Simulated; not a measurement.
## LiNbO: a changed input and its effect

System: LiNbO (P-6m2, 3 atoms in the cell).
Method of the first run: DFT PBE, scalar-relativistic, plane waves, PAW, spin-polarised.

The structure was made by a generator, so it may or may not be a known phase. Text and figures count atoms from 1; the logs count them from 0 in places.

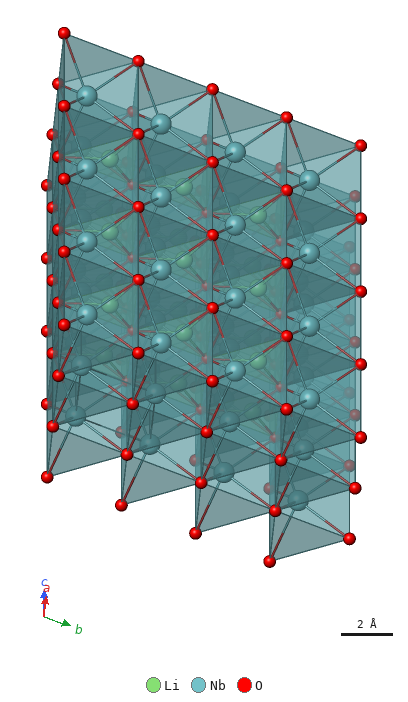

Figure 1. The structure as given in the input (polyhedral view of the cell of the calculation, repeated 2 × 3 × 3, seen at an oblique angle; polyhedra are completed across the faces of the cell).

### Input file, the first run
```yaml
crystal:
  lattice:
    - [3.52427829, 0.0, 0.0]
    - [-1.76213914, 3.05211453, 0.0]
    - [0.0, 0.0, 3.51396206]
  atoms:
    - { symbol: Li, position: [0.66666667, 0.33333333, 0.5] }
    - { symbol: Nb, position: [0.0, 0.0, 0.0] }
    - { symbol: O, position: [0.33333333, 0.66666667, 0.5] }
basis:
  ecutwfc: 420
kpoints:
  mp_grid: { grid: [6, 6, 6] }
hamiltonian:
  xc: pbe
scf:
  occupations: { method: gaussian, width: 0.1 }
  lower_state_search: "off"
output:
  forces: true
  stress: true
  eigenvalues: true
  populations: true
magnetization:
  spin_polarized: true
```

Command:
```bash
dft run input.yaml --threads 1 --pin off --max-ram 2560MiB --backend cpu --events-out ev --progress --plain --runs-dir out
```

Hardware: 1 thread of Intel Xeon @ 2.50GHz (Skylake/Cascade Lake), 32 GiB of memory available, shared host.

### Output, shortened to warnings, some set-up lines, iterations and results (the first run)
```
Basis set: ecut = 420 eV, 761 PW (Γ), exchange–correlation on 48×48×48 points (8 copies of the dense FFT grid, shifted against one another)
Symmetry: 12 space group operations
k-points: 28 of 216 (time reversal used)
Initial density: superposition of atomic densities (chi_scale 0.1, normalization cell, long waves kept (reshape's long-wave potential 0.00 eV rms))
[...]
SCF iter   1: F=—  HF=-5323.732700 eV  |F-HF|=—  |Δ(HF+E_count)|=         —  Δρ=6.70e-2 (↑6.70e-2 ↓6.70e-2)  dr2=7.00e0  dr2_m=0.00e0  M=0.000 μB ∫|m|=0.000 μB  β_m=0.30  …
SCF iter   2: F=—  HF=-5320.561933 eV  |F-HF|=—  |Δ(HF+E_count)|=    3.17e0  Δρ=6.65e-2 (↑6.22e-2 ↓6.65e-2)  dr2=2.80e-1  dr2_m=1.38e0  M=3.137 μB ∫|m|=3.137 μB  ethr=3.10e-3 …
SCF iter   3: F=—  HF=-5322.393079 eV  |F-HF|=—  |Δ(HF+E_count)|=         —  Δρ=3.23e-2 (↑3.23e-2 ↓2.59e-2)  dr2=5.62e-1  dr2_m=2.02e-1  M=1.935 μB ∫|m|=1.939 μB  β_m=0.30  …
SCF iter   4: F=—  HF=-5322.400932 eV  |F-HF|=—  |Δ(HF+E_count)|=   7.85e-3  Δρ=2.03e-2 (↑1.85e-2 ↓2.03e-2)  dr2=1.57e-1  dr2_m=9.72e-2  M=1.924 μB ∫|m|=1.927 μB  β_m=0.48  …
SCF iter   5: F=—  HF=-5322.504960 eV  |F-HF|=—  |Δ(HF+E_count)|=   1.04e-1  Δρ=1.46e-2 (↑1.46e-2 ↓9.20e-3)  dr2=1.80e-1  dr2_m=1.39e-2  M=1.870 μB ∫|m|=1.877 μB  β_m=0.40  …
[... 5 lines ...]
SCF iter  11: F=—  HF=-5322.501770 eV  |F-HF|=—  |Δ(HF+E_count)|=   1.66e-5  Δρ=3.63e-5 (↑3.63e-5 ↓3.00e-5)  dr2=1.85e-7  dr2_m=3.25e-7  M=1.648 μB ∫|m|=1.658 μB  β_m=0.96  …
SCF iter  12: F=-5322.501771 eV  HF=-5322.501771 eV  |F-HF|=4.18e-9  |Δ(HF+E_count)|=   8.18e-7  Δρ=1.11e-5 (↑1.01e-5 ↓1.11e-5)  dr2=5.70e-8  dr2_m=2.80e-8  M=1.646 μB …
SCF iter  13: F=-5322.501771 eV  HF=-5322.501771 eV  |F-HF|=1.89e-9  |Δ(HF+E_count)|=   4.86e-8  Δρ=3.77e-6 (↑3.77e-6 ↓2.22e-6)  dr2=3.76e-9  dr2_m=2.66e-9  M=1.646 μB …
SCF iter  14: F=-5322.501771 eV  HF=-5322.501771 eV  |F-HF|=3.87e-10  |Δ(HF+E_count)|=   7.10e-9  Δρ=7.54e-7 (↑6.36e-7 ↓7.54e-7)  dr2=5.95e-10  dr2_m=4.52e-11  M=1.646 μB …
SCF 1 converged in 14 iterations: F = -5322.501771 eV  dr2 = 5.95e-10
SCF converged after 14 iterations
Magnetization: 1.6464 μB (11.8232 up, 10.1768 down)
Absolute magnetization: 1.6568 μB (∫|ρ↑−ρ↓|, with the PAW one-centre terms)
Spin contamination: 0.0120 ħ² per cell (⟨S²⟩ above its minimum at these occupations)
Per-site moments (μB) at R_I (Å): [(0.028269935263117475, 0.8393314956325725), (1.0709058297534568, 1.108939447541649), (0.04241841098334259, 0.8393314956325725)]
Free energy (F): -5322.501771 eV
Harris-Foulkes:  -5322.501771 eV  (|F-HF|=3.87e-10)
Internal energy: -5322.486133 eV  (E = F + TS)
E sigma→0 (E₀):  -5322.493952 eV
Entropy (-TS):   -0.015638 eV (-5.213 meV/atom)
Fermi energy:    11.911507 eV
--- Per-component energies (eV) ---
  E_band       = -208.949059
  E_kinetic    = 584.616619
  E_local      = -1218.761849  (includes V_loc(G=0)·N_el)
  E_nonlocal   = 137.078490
  E_hartree    = 380.097961
  E_xc         = -257.331914
  E_vxc        = -317.301330  (∫ρ·V_xc dr)
  E_paw        = -3251.836411  (= ΣΔE_a)
  E_vpaw       = -154.779698  (= ΣTr[D̂ρ^β])
  E_aug_tail   = 0.002362  (compensation charges beyond the density's cutoff)
  E_ewald      = -1696.351391
  E_smearing   = -0.015638  (= −TS)
  E_closure    = 0.000000  (closes the sum)
  Σ components = -5322.501771   (vs F -5322.501771, Δ=0.00e0)
--- Forces (eV/Å), atoms counted from 1 ---
  atom   1  Li     0.00000000     0.00000000     0.00000000
  atom   2  Nb     0.00000000     0.00000000    -0.00000000
  atom   3  O     -0.00000000     0.00000000    -0.00000000
  max |Σ_I F_I| component: 8.79e-17 eV/Å
--- Stress (GPa, compression-positive) ---
      -16.211679       0.000000      -0.000000
        0.000000     -16.211679      -0.000000
       -0.000000      -0.000000      -3.121841
  P = ⅓ Tr σ = -11.8484 GPa (-118.484 kbar)
--- Löwdin populations: 3 sites ---
  site symbol       q [e]    m [muB]
     0     Li      2.3857     0.0234
     1     Nb     12.6098     1.5415
     2      O      6.8200     0.0664
  spilling = 0.008383 (of n_electrons = 22.000000)
```

The second run used a changed input.

### The two runs side by side

| quantity | the first run | the second run |
| --- | --- | --- |
| outcome | converged | converged |
| free energy per atom (eV) | −1774.1673 | −1774.1397 |
| energy per atom, smearing taken to zero (eV) | −1774.1647 | −1774.1339 |
| gap on the mesh (eV) | 0.00 | 0.00 |
| net moment of the cell (μB) | 1.65 | – |
| absolute moment of the cell (μB) | 1.66 | – |
| pressure (GPa) | −11.85 | −13.06 |
| largest force (eV/Å) | 0.000 | 0.000 |
| SCF iterations | 14 | 6 |
| irreducible k-points | 28 | 28 |
| plane waves at Γ | 761 | 761 |
| wall time (shared host) | 9.4 s | 2.8 s |

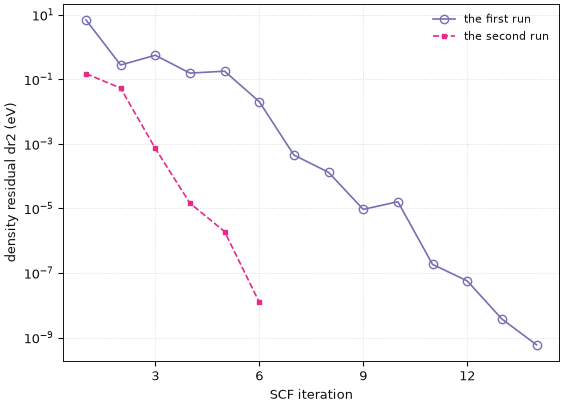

Figure 2. Convergence of the two runs: density residual dr2 against the SCF iteration. The first run takes 14 iterations in all, and the second run takes 6.

What was changed in the input?

The change (lines with − go, lines with + come):
```diff
-  populations: true
-magnetization:
-  spin_polarized: true
```

With the same functional and potentials, the second run lies 27.6 meV per atom higher. The pressure goes from −11.85 to −13.06 GPa. The SCF takes 6 iterations against 14. On the same kind of shared host the second run took about 0.3 times as long. The two runs start from different initial densities, which also moves the count.

### Output, shortened to warnings, some set-up lines, iterations and results (the second run)
```
Basis set: ecut = 420 eV, 761 PW (Γ), exchange–correlation on 48×48×48 points (8 copies of the dense FFT grid, shifted against one another)
Symmetry: 12 space group operations
k-points: 28 of 216 (time reversal used)
Initial density: superposition of atomic densities (neutral atoms: chi_scale 0, normalization atom), corrected by the library's trained network
[...]
SCF iter   1: F=—  HF=-5322.450557 eV  |F-HF|=—  |Δ(HF+E_count)|=         —  Δρ=1.65e-2  dr2=1.51e-1  ethr=1.77e-3  ⟨swp⟩=5.3  Hψ=1845  notcnv=0
SCF iter   2: F=—  HF=-5322.429056 eV  |F-HF|=—  |Δ(HF+E_count)|=   2.15e-2  Δρ=9.18e-3  dr2=5.38e-2  ethr=6.85e-4  ⟨swp⟩=1.0  Hψ=644  notcnv=0
SCF iter   3: F=—  HF=-5322.418854 eV  |F-HF|=—  |Δ(HF+E_count)|=   1.02e-2  Δρ=1.39e-3  dr2=7.28e-4  ethr=2.44e-4  ⟨swp⟩=1.1  Hψ=423  notcnv=0
SCF iter   4: F=—  HF=-5322.418887 eV  |F-HF|=—  |Δ(HF+E_count)|=   3.29e-5  Δρ=2.76e-4  dr2=1.46e-5  ethr=3.31e-6  ⟨swp⟩=2.4  Hψ=610  notcnv=0
SCF iter   5: F=—  HF=-5322.418951 eV  |F-HF|=—  |Δ(HF+E_count)|=   6.47e-5  Δρ=7.25e-5  dr2=1.92e-6  ethr=6.65e-8  ⟨swp⟩=2.2  Hψ=718  notcnv=0
SCF iter   6: F=-5322.418951 eV  HF=-5322.418951 eV  |F-HF|=6.69e-9  |Δ(HF+E_count)|=   2.92e-7  Δρ=9.38e-6  dr2=1.24e-8  ethr=4.55e-10  ⟨swp⟩=3.0  Hψ=1713  notcnv=0
SCF 1 converged in 6 iterations: F = -5322.418951 eV  dr2 = 1.24e-8
SCF converged after 6 iterations
Free energy (F): -5322.418951 eV
Harris-Foulkes:  -5322.418951 eV  (|F-HF|=6.69e-9)
Internal energy: -5322.384694 eV  (E = F + TS)
E sigma→0 (E₀):  -5322.401822 eV
Entropy (-TS):   -0.034257 eV (-11.419 meV/atom)
Fermi energy:    11.745566 eV
--- Per-component energies (eV) ---
  E_band       = -209.703540
  E_kinetic    = 583.804599
  E_local      = -1217.112985  (includes V_loc(G=0)·N_el)
  E_nonlocal   = 136.708931
  E_hartree    = 379.069904
  E_xc         = -256.956246
  E_vxc        = -316.804983  (∫ρ·V_xc dr)
  E_paw        = -3251.549852  (= ΣΔE_a)
  E_vpaw       = -154.439467  (= ΣTr[D̂ρ^β])
  E_aug_tail   = 0.002347  (compensation charges beyond the density's cutoff)
  E_ewald      = -1696.351391
  E_smearing   = -0.034257  (= −TS)
  E_closure    = -0.000000  (closes the sum)
  Σ components = -5322.418951   (vs F -5322.418951, Δ=0.00e0)
--- Forces (eV/Å), atoms counted from 1 ---
  atom   1  Li     0.00000000     0.00000000     0.00000000
  atom   2  Nb    -0.00000000     0.00000000    -0.00000000
  atom   3  O      0.00000000     0.00000000    -0.00000000
  max |Σ_I F_I| component: 9.25e-17 eV/Å
--- Stress (GPa, compression-positive) ---
      -16.859620       0.000000      -0.000000
        0.000000     -16.859620      -0.000000
       -0.000000      -0.000000      -5.455751
  P = ⅓ Tr σ = -13.0583 GPa (-130.583 kbar)
```

For the first run: Warnings: spin is on but no starting moments are given.
